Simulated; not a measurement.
# Bands by layer and vacuum level of the (110) face of TiO2 (24-atom slab), part 2 of 5

How far below the vacuum do the levels of the (110) face of TiO2 (24-atom slab) lie, and where along the normal do they sit?

What experiments report for this system:
- Work function, sputtered TiO2(110) surface, earlier experiment: 5.3 eV (sputtered (reduced) TiO2(110) surface; Literature value for a sputtered, reduced (defective, carrier-doped) surface, not the ideal stoichiometric one). Quoted in “Electrostatic potential measurement at the Pt/TiO2 interface using electron holography”, 2021, arxiv:2104.14774.
- Band energy, valence band maximum relative to vacuum, (110) face: -7.2 eV (ultraviolet photoelectron spectroscopy; single-crystal substrate, roughness 0.3 nm; UPS onset on a substrate crystal; surface termination and cleanliness not specified in passage). “Effect of Single-Crystal TiO2/Perovskite Band Alignment on the Kinetics of Electron Extraction”, 2024, pmc:10895670.

DFT, PBE, plane-wave PAW, scalar-relativistic; PAW set soft_1.

So far. Step 2 (The crystal that the slab is cut from): The run ends at a pressure of 5.39 GPa, with forces up to 0.10 eV/Å.

## (3) Relaxing the atoms

System of this step: TiO2. The cell holds 24 atoms: 16 O and 8 Ti. Its edges and angles: a = 2.957 Å, b = 6.494 Å, c = 28.275 Å, α = 90.0°, β = 90.0°, γ = 90.0°. It derives from TiO2. How the cell was made: stoichiometric; both faces alike. Regions: L1, 1 atom (1 O); L2, 4 atoms (2 Ti and 2 O); L3, 1 atom (1 O); mid, 10 atoms (4 Ti and 6 O); rest, 8 atoms (6 O and 2 Ti). Vacuum lies along c.

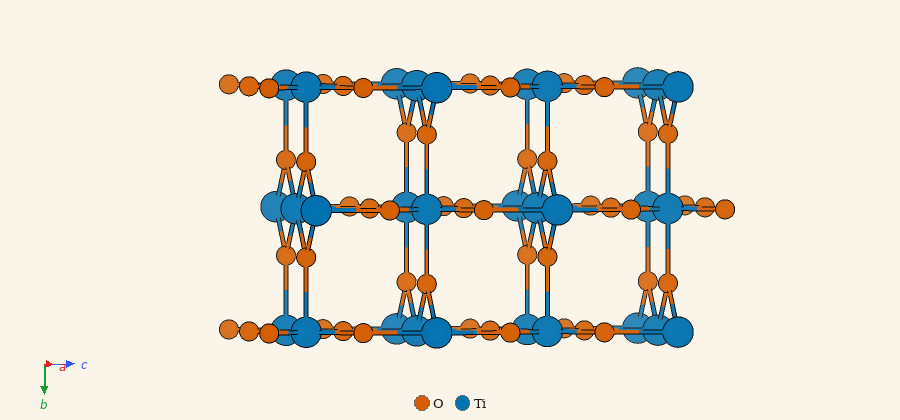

The cell of this step (oxygen orange, titanium blue). 2×1×1 cells are drawn. Some periodic images of atoms are drawn too.

Levels and vacuum steps follow bond lengths, so the atoms are relaxed first. 10 atoms are held to stand for the bulk.

input.yaml reads:

```yaml
crystal:
  lattice:
    - [2.9574, 0.0, 0.0]
    - [0.0, 6.4943515211, 0.0]
    - [0.0, 0.0, 28.2748439231]
  atoms:
    - { symbol: O, position: [1.0, 0.5, 0.717062983] }
    - { symbol: Ti, position: [0.5, 0.5, 0.672264917], spin: -0.6 }
    - { symbol: Ti, position: [1.0, 0.0, 0.672264917], spin: 0.6 }
    - { symbol: O, position: [0.5, 0.80496, 0.672264917] }
    - { symbol: O, position: [0.5, 0.19504, 0.672264917] }
    - { symbol: O, position: [1.0, 0.5, 0.627466851] }
    - { symbol: O, position: [1.0, 0.0, 0.602219705] }
    - { symbol: Ti, position: [0.5, 0.0, 0.557421639], spin: -0.6 }
    - { symbol: Ti, position: [1.0, 0.5, 0.557421639], spin: 0.6 }
    - { symbol: O, position: [0.5, 0.30496, 0.557421639] }
    - { symbol: O, position: [0.5, 0.69504, 0.557421639] }
    - { symbol: O, position: [1.0, 0.0, 0.512623573] }
    - { symbol: O, position: [1.0, 0.5, 0.487376427] }
    - { symbol: Ti, position: [0.5, 0.5, 0.442578361], spin: -0.6 }
    - { symbol: Ti, position: [1.0, 0.0, 0.442578361], spin: 0.6 }
    - { symbol: O, position: [0.5, 0.80496, 0.442578361] }
    - { symbol: O, position: [0.5, 0.19504, 0.442578361] }
    - { symbol: O, position: [1.0, 0.5, 0.397780295] }
    - { symbol: O, position: [1.0, 0.0, 0.372533149] }
    - { symbol: Ti, position: [0.5, 0.0, 0.327735083], spin: -0.6 }
    - { symbol: Ti, position: [1.0, 0.5, 0.327735083], spin: 0.6 }
    - { symbol: O, position: [0.5, 0.30496, 0.327735083] }
    - { symbol: O, position: [0.5, 0.69504, 0.327735083] }
    - { symbol: O, position: [1.0, 0.0, 0.282937017] }
magnetization:
  spin_polarized: true
kpoints:
  mp_grid: { grid: [8, 4, 1] }
scf:
  occupations: { method: fermi_dirac, width: 0.02 }
  n_extra_bands: 18
hamiltonian:
  xc: pbe
  pseudopotentials: { kind: paw, paw: { folder: soft_1 } }
output:
  forces: true
  write_potential: true
  volumetric_format: []
relax:
  f_tol: 0.03
  max_steps: 45
  constraints: [{ sites: [7, 8, 9, 10, 11, 12, 13, 14, 15, 16] }]
```

The run is started by

```sh
$ dft run input.yaml --threads 4 --pin off --max-ram 14336MiB --backend cpu --events-out ev --progress --plain --runs-dir out
```

Numbers of over 12 decimals in the logs are rounded to 6 here.

Output:

```text
[...]
Crystal: 24 atoms, lattice volume = 543.058 Å³
Basis set: ecut = 420 eV, 10531 PW (Γ), exchange–correlation on 40×90×384 points (8 copies of the dense FFT grid, shifted against one another)
Bands: 114, of which v1, the nominal top of the filled ones, is band 96 counted from 1 (95 counted from 0)
Symmetry: 8 space group operations
[...]
k-points: 15 of 32
[...]
Starting moments: Σ|m| = 4.8 μB on 8 of 24 sites
Starting magnetic order: compensated ferrimagnet; no operation exchanges its spin sublattices
[...]
SCF iter   1: F=—  HF=-29146.501544 eV  |F-HF|=—  |Δ(HF+E_count)|=         —  Δρ=8.41e-2 (↑8.41e-2 ↓8.33e-2)  dr2=1.56e2  dr2_m=1.14e0  M=0.000 μB ∫|m|=0.861 μB  β_m=0.30  ethr=3.10e-3  ⟨swp⟩=5.5  Hψ=12534  notcnv=0  defer=2
[...]
spin=Collinear: Resta preconditioning applied to the charge; magnetization (m = ρ↑ − ρ↓) channel mixes plain (no charge-response kernel on spin).
SCF iter   2: F=—  HF=-29107.178506 eV  |F-HF|=—  |Δ(HF+E_count)|=    3.93e1  Δρ=2.33e-2 (↑2.33e-2 ↓2.24e-2)  dr2=1.02e1  dr2_m=5.10e-1  M=0.000 μB ∫|m|=0.910 μB  β_m=0.34  ethr=3.10e-3  ⟨swp⟩=4.1  Hψ=8786  notcnv=0  defer=343
[...]
SCF iter  14: F=-29105.959675 eV  HF=-29105.959675 eV  |F-HF|=2.10e-7  |Δ(HF+E_count)|=   8.33e-9  Δρ=4.45e-6 (↑3.20e-6 ↓4.45e-6)  dr2=2.67e-7  dr2_m=1.40e-8  M=0.000 μB ∫|m|=0.000 μB  ethr=3.23e-10  ⟨swp⟩=9.6  Hψ=22442  notcnv=0
WARN: the starting moments were not kept: the SCF closed with an absolute magnetisation of 2.2e-4 μB, where they sum to 4.8 μB in size (8 sites). That is at most 0.1 of that sum. Measured as dr2_m measures the in/out step, that magnetisation stands 4.7e-9 eV from none, at or under the dr2_threshold of 2.3e-5 eV: it is no larger than a step whose dr2_m would equal this threshold. The system may hold no moment; this SC [...]
SCF 1 converged in 14 iterations: F = -29105.959675 eV  dr2 = 2.67e-7
[...]
relax step   1: F+E_penalty+E_count = -29105.95967467 eV  Δ(F+E_penalty+E_count) = +0.000e0 eV  max|allowed force component| = 3.624e0 eV/Å  Δτ_max = 0.0000 Å  (14 SCF iters, dr2 threshold 2.25e-5 eV, accepted)
[...]
Starting moments: Σ|m| = 4.8 μB on 8 of 24 sites; this step starts from the density that it was given
[...]
iter 1 solved again at ethr=3.02e-4 eV; its pass at ethr=3.10e-3 eV (dr2=5.80e-1 eV) is discarded
[...]
SCF iter   8: F=-29107.097701 eV  HF=-29107.097710 eV  |F-HF|=8.72e-6  |Δ(HF+E_count)|=   4.65e-6  Δρ=2.18e-5 (↑2.18e-5 ↓2.14e-5)  dr2=1.42e-5  dr2_m=6.03e-8  M=0.000 μB ∫|m|=0.000 μB  ethr=3.61e-8  ⟨swp⟩=9.0  Hψ=26905  notcnv=0
the starting moments were not kept: the SCF closed with an absolute magnetisation of 1.1e-4 μB, where they sum to 4.8 μB in size (8 sites). That is at most 0.1 of that sum. Measured as dr2_m measures the in/out step, that magnetisation stands 1.3e-9 eV from none, at or under the dr2_threshold of 1.0e-4 eV: it is no larger than a step whose dr2_m would equal this threshold.
SCF 2 converged in 8 iterations: F = -29107.097701 eV  dr2 = 1.42e-5
relax step   2: F+E_penalty+E_count = -29107.09770136 eV  Δ(F+E_penalty+E_count) = -1.138e0 eV  max|allowed force component| = 2.410e0 eV/Å  Δτ_max = 0.1181 Å  (8 SCF iters, dr2 threshold 1.00e-4 eV, accepted)
[...]
SCF iter   8: F=-29107.626243 eV  HF=-29107.626247 eV  |F-HF|=4.82e-6  |Δ(HF+E_count)|=   6.20e-6  Δρ=2.38e-5 (↑2.38e-5 ↓2.38e-5)  dr2=1.18e-5  dr2_m=6.49e-8  M=0.000 μB ∫|m|=0.000 μB  ethr=2.42e-8  ⟨swp⟩=9.0  Hψ=26992  notcnv=0
[...]
SCF 3 converged in 8 iterations: F = -29107.626243 eV  dr2 = 1.18e-5
[...]
relax step   3: F+E_penalty+E_count = -29107.62624262 eV  Δ(F+E_penalty+E_count) = -5.285e-1 eV  max|allowed force component| = 7.974e-1 eV/Å  Δτ_max = 0.1216 Å  (8 SCF iters, dr2 threshold 1.00e-4 eV, accepted)
[...]
relax step   4: F+E_penalty+E_count = -29107.66036340 eV  Δ(F+E_penalty+E_count) = -3.412e-2 eV  max|allowed force component| = 3.335e-1 eV/Å  Δτ_max = 0.0570 Å  (7 SCF iters, dr2 threshold 6.96e-5 eV, accepted)
[...]
relax step   5: F+E_penalty+E_count = -29107.63545768 eV  Δ(F+E_penalty+E_count) = +2.491e-2 eV  max|allowed force component| = 7.616e-1 eV/Å  Δτ_max = 0.0492 Å  (8 SCF iters, dr2 threshold 1.22e-5 eV, rejected (line search))
SCF iter   1: F=—  HF=-29107.676317 eV  |F-HF|=—  |Δ(HF+E_count)|=         —  Δρ=1.47e-3 (↑1.10e-3 ↓1.47e-3)  dr2=6.57e-2  dr2_m=2.06e-3  M=0.000 μB ∫|m|=0.010 μB  β_m=0.65  ethr=2.41e-4  ⟨swp⟩=3.0  Hψ=6470  notcnv=0  defer=306
[...]
SCF iter  11: F=-29107.672793 eV  HF=-29107.672793 eV  |F-HF|=2.09e-8  |Δ(HF+E_count)|=   2.58e-9  Δρ=8.43e-7 (↑8.43e-7 ↓8.35e-7)  dr2=2.51e-8  dr2_m=6.11e-11  M=0.000 μB ∫|m|=0.000 μB  ethr=3.65e-11  ⟨swp⟩=7.0  Hψ=21824  notcnv=0
[...]
SCF 6 converged in 11 iterations: F = -29107.672793 eV  dr2 = 2.51e-8
relax step   6: F+E_penalty+E_count = -29107.67279329 eV  Δ(F+E_penalty+E_count) = -1.243e-2 eV  max|allowed force component| = 2.804e-2 eV/Å  Δτ_max = 0.0209 Å  (11 SCF iters, accepted)
NSCF: frozen V_eff on 15 k-points
the band table was solved once a step of the walk had ended and its energy, with any forces and stress, was formed, with the checks that follow a solve (18108 applications of the Hamiltonian). They found nothing against the state; the energy, forces and stress were not computed again (output.eigenvalues in the input reference)
WARN: The output density's exchange-correlation potential varies sharply where the density is thin. Do not read a vacuum level from v_tot or v_xc, or from such a field of the output density. On a cell that repeats whose density bears no net charge and no dipole along the vacuum's axis use v_es (v_loc + v_h of the components); under efield.dipole_correction with no amplitude use v_es + v_field, which holds any externa [...]
SCF converged after 11 iterations
Magnetization: 0.0000 μB (96.0000 up, 96.0000 down)
Absolute magnetization: 0.0000 μB (∫|ρ↑−ρ↓|, with the PAW one-centre terms)
[...]
Per-site moments (μB) at R_I (Å): [(4.9170398789766106e-8, 0.755559), (-8.275106872701024e-8, 0.755559), (2.350871177216953e-10, 0.758344), (1.3290261232884032e-8, 0.798415), (1.3290261134850301e-8, 0.798415), (1.5402823648432954e-7, 0.796559), (-2.2712618344473652e-8, 0.758344), (-3.963871645580459e-9, 0.803155), (-2.322596545771193e-8, 0.796559), (1.0762793597707162e-8, 0.803155), (1.0762793596704778e-8, 0.803155), [...]
Free energy (F): -29107.672793 eV
[...]
Internal energy: -29107.672793 eV  (E = F + TS)
E sigma→0 (E₀):  -29107.672793 eV
Fermi energy:    1.061051 eV
[...]
--- Forces (eV/Å), atoms counted from 1 ---
  atom   1  O     -0.00000000    -0.00000000     0.01603605
  atom   2  Ti     0.00000000     0.00000000    -0.00611094
  atom   3  Ti     0.00000000    -0.00000000    -0.02562130
  atom   4  O      0.00000000     0.00056060    -0.00589028
  atom   5  O     -0.00000000    -0.00056060    -0.00589028
  atom   6  O      0.00000000     0.00000000    -0.00272426
  atom   7  O     -0.00000000     0.00000000     0.02803793
  atom   8  Ti     0.00000000    -0.00000000    -1.12276236
  atom   9  Ti    -0.00000000     0.00000000     2.10944341
  atom  10  O      0.00000000    -0.92622714    -0.22074691
  atom  11  O      0.00000000     0.92622714    -0.22074691
  atom  12  O     -0.00000000     0.00000000     1.31974528
  atom  13  O      0.00000000    -0.00000000    -1.31974528
  atom  14  Ti    -0.00000000     0.00000000     1.12276236
  atom  15  Ti     0.00000000    -0.00000000    -2.10944341
  atom  16  O     -0.00000000    -0.92622714     0.22074691
  atom  17  O     -0.00000000     0.92622714     0.22074691
  atom  18  O      0.00000000    -0.00000000    -0.02803793
  atom  19  O     -0.00000000    -0.00000000     0.00272426
  atom  20  Ti    -0.00000000    -0.00000000     0.00611094
  atom  21  Ti    -0.00000000     0.00000000     0.02562130
  atom  22  O      0.00000000     0.00056060     0.00589028
  atom  23  O     -0.00000000    -0.00056060     0.00589028
  atom  24  O      0.00000000     0.00000000    -0.01603605
  max |Σ_I F_I| component: 1.11e-16 eV/Å
--- Band table (eV; the first three rows and the last of 30) ---
  k-point 0 ↑: bands = [... 92 lower, -0.0723, 0.1340, 0.1510, 0.2185, 1.9138, 1.9361, 2.2720, 2.3474, ... 14 higher]
  k-point 1 ↑: bands = [... 92 lower, -0.1414, -0.1390, -0.1361, 0.0901, 1.9588, 1.9670, 2.6048, 2.6531, ... 14 higher]
  k-point 2 ↑: bands = [... 92 lower, -0.1633, -0.1633, -0.1532, -0.1532, 1.9746, 1.9746, 2.8680, 2.8680, ... 14 higher]
  k-point 14 ↓: bands = [... 92 lower, -0.5451, -0.5451, -0.4159, -0.4159, 2.0670, 2.0670, 2.2900, 2.2900, ... 14 higher]
--- Relaxed structure (6 steps of the walk, 5 accepted, 0 SCFs on fresh bases) ---
  F+E_penalty+E_count = -29107.67279329 eV   max|allowed force component| = 2.804e-2 eV/Å
  atoms:
    - { symbol: O, position: [1.000000, 0.5, 0.716467] }
    - { symbol: Ti, position: [0.500000, 0.5, 0.678237] }
    - { symbol: Ti, position: [1.000000, 0, 0.669365] }
    - { symbol: O, position: [0.500000, 0.813777, 0.680389] }
    - { symbol: O, position: [0.500000, 0.186223, 0.680389] }
    - { symbol: O, position: [1.000000, 0.5, 0.625717] }
    - { symbol: O, position: [1.000000, 0, 0.604345] }
    - { symbol: Ti, position: [0.500000, 0.0, 0.557421639] }
    - { symbol: Ti, position: [1.000000, 0.5, 0.557421639] }
    - { symbol: O, position: [0.500000, 0.30496, 0.557421639] }
    - { symbol: O, position: [0.500000, 0.69504, 0.557421639] }
    - { symbol: O, position: [1.000000, 0.0, 0.512623573] }
    - { symbol: O, position: [1.000000, 0.5, 0.487376427] }
    - { symbol: Ti, position: [0.500000, 0.5, 0.442578361] }
    - { symbol: Ti, position: [1.000000, 0.0, 0.442578361] }
    - { symbol: O, position: [0.500000, 0.80496, 0.442578361] }
    - { symbol: O, position: [0.500000, 0.19504, 0.442578361] }
    - { symbol: O, position: [1.000000, 0.5, 0.395655] }
    - { symbol: O, position: [1.000000, 0, 0.374283] }
    - { symbol: Ti, position: [0.500000, 0, 0.321763] }
    - { symbol: Ti, position: [1.000000, 0.5, 0.330635] }
    - { symbol: O, position: [0.500000, 0.313777, 0.319611] }
    - { symbol: O, position: [0.500000, 0.686223, 0.319611] }
    - { symbol: O, position: [1.000000, 0, 0.283533] }
```

It took 8.5 min on 4 threads of Intel Xeon at 2.50GHz (Skylake/Cascade Lake), shared host; peak memory 2.4 GiB; 28 min of CPU time.

Relaxation path:

```
step  energy less that of the first step (eV)  largest force component (eV/Å)
   1                                   0.0000                          3.6237
   2                                  -1.1380                          2.4097
   3                                  -1.6666                          0.7974
   4                                  -1.7007                          0.3335
   5                                  -1.6758                          0.7616
   6                                  -1.7131                          0.0280
```

Relaxation step 5 was tried and not accepted.

The run keeps the 8 symmetry operations that it works with, so distortions that break them were not tested.

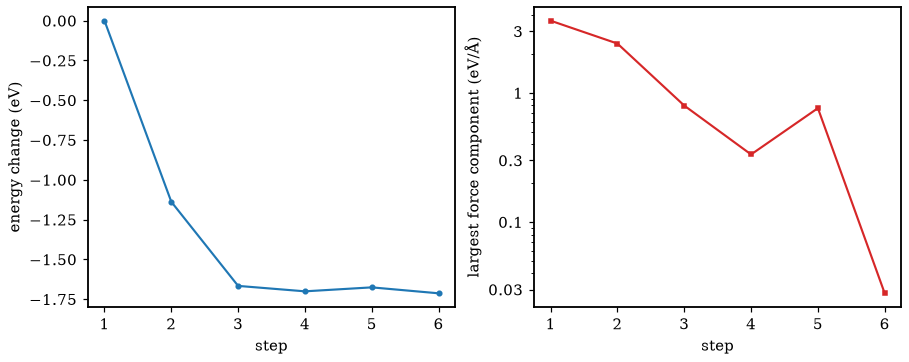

Energy and largest force along the relaxation.

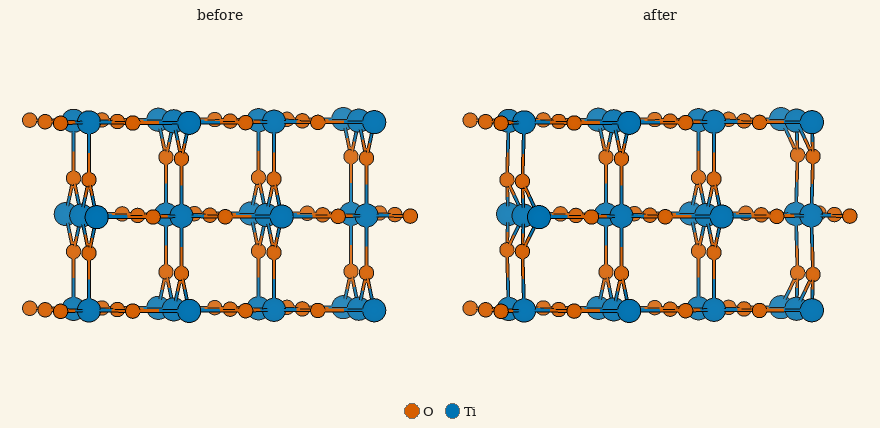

The structure before and after the relaxation, drawn at the same scale.

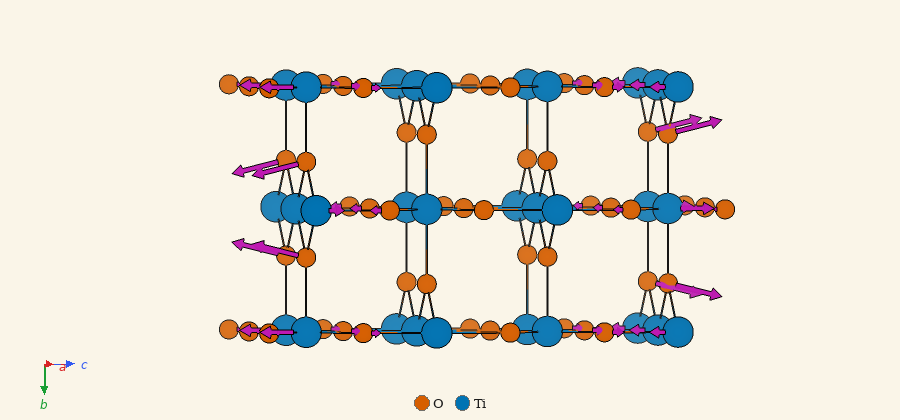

Displacements in the relaxation, exaggerated; the longest in the cell stands for 0.24 Å. 2×1×1 cells are drawn. Some periodic images of atoms are drawn too.

The atoms that moved most (Å):

```
atom     dx      dy      dz  length
  O4  0.000   0.057   0.230   0.237
  O5  0.000  -0.057   0.230   0.237
 O22  0.000   0.057  -0.230   0.237
 O23  0.000  -0.057  -0.230   0.237
 Ti2  0.000   0.000   0.169   0.169
Ti20  0.000   0.000  -0.169   0.169
Ti21  0.000   0.000   0.082   0.082
 Ti3  0.000   0.000  -0.082   0.082
```

This step gave:

```yaml
free_energy: -29107.6728 eV
fermi_energy: 1.061 eV
symmetry_operations: 8
gap_on_the_k_mesh: 1.695 eV
ionisation_potential_upper_face: 7.347 eV
upper_vacuum_level_less_the_lowest_empty_level_kohn_sham_affinity: 5.652 eV
ionisation_potential_lower_face: 7.347 eV
```

The relaxation ends 71 meV an atom lower, with a largest force component of 0.028 eV/Å on the free atoms. The starting moments have collapsed: the run ends non-magnetic.

(Continued in part 3 of 5.)

[Logs are printed without paths, hosts, clocks, repeated set-up lines and the standing remarks that a program may print on its own settings, such as how far it seeks lower states.]

[Hosts, paths, dates, database ids (printed as entryN), source tags and the programs' standing remarks are cut or masked in the printed files.]

[Maps of the electrostatic potential energy from the program leave out the sawtooth potential of an applied field or a dipole correction, so their vacuum need not be flat; work functions include it.]
